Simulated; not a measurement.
Input

```
crystal:
  lattice:
    - [3.0440637589, 0.0, 0.0]
    - [0.0, 3.0440637589, 0.0]
    - [0.0, 0.0, 3.0440637589]
  atoms:
    - { symbol: Mg, position: [-0.0260400262, 0.0, 0.0] }
    - { symbol: Rh, position: [0.5061503308, 0.5, 0.5] }
basis:
  ecutwfc: 520.0
kpoints:
  mp_grid: { grid: [14, 14, 14] }
hamiltonian:
  xc: pbe
  pseudopotentials: { kind: paw }
scf:
  occupations: { method: gaussian, width: 0.15 }
output:
  forces: true
  stress: true
  eigenvalues: true
  write_density: true
  write_potential: true
  elf: true
  volumetric_format: npy
```

Run with:

```sh
dft run input.yaml --threads 1 --pin off --max-ram 2048MiB --backend cpu --events-out ev --progress --plain --runs-dir out
```

Below, planes, directions and counts refer to the conventional cell (a = 3.04 Å, b = 3.04 Å, c = 3.04 Å, α = 90.00°, β = 90.00°, γ = 90.00°).

Space group P4mm; changed on purpose from its base cell (mode 4 frozen in at -0.081 Å, equal normal strain along x, y and z -0.0250); not relaxed (largest force 0.7 eV/Å); computed pressure about 11 GPa in this cell; computed without spin polarisation.

Theory: DFT PBE, scalar-relativistic, plane waves, PAW.

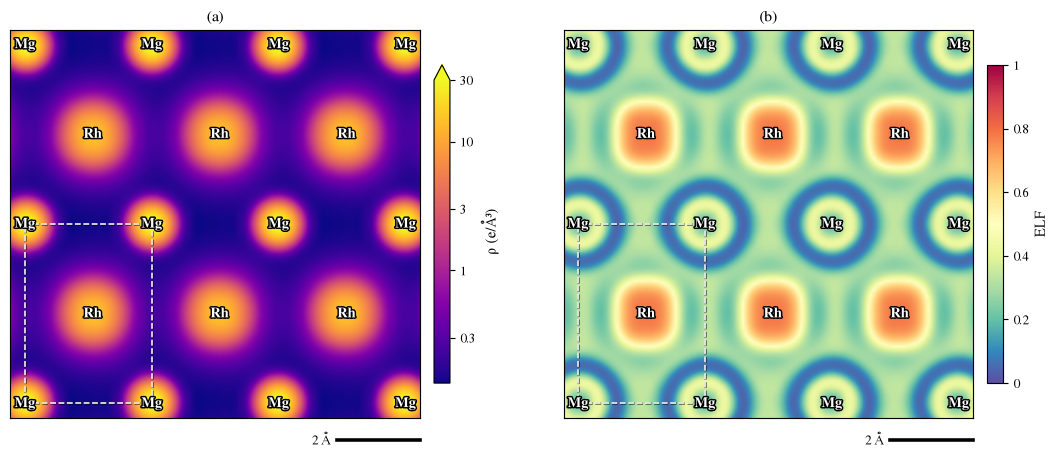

MgRh. (a) valence electron density; (b) ELF on the (110) plane of the conventional cell.

The density is the valence pseudo-density of a PAW calculation; it isn't the true density close to the nuclei.

### What does the map show?

- The plane passes through Mg and Rh nuclei.
- Mg–Rh (2.58 Å): ρ at the midpoint is about 0.3 e/Å³; the ELF is about 0.30 at the midpoint (no shared electron pair shows on this line).
- Mg–Rh (2.69 Å): ρ at the midpoint is about 0.25 e/Å³; the ELF is about 0.30 at the midpoint (no localised pair shows between them).
- Between the atoms the lowest density in this plane is 0.13 e/Å³.
- The features right at Rh lie inside the PAW spheres, where the map follows smoothed inner orbitals and isn't to be read closely.

Cost: the PBE single point behind this (2 atoms in its input) needed 33 s of wall time on one thread of Arm Neoverse N1, with a peak memory of 0.45 GiB. The host was shared, and the program was a development build.
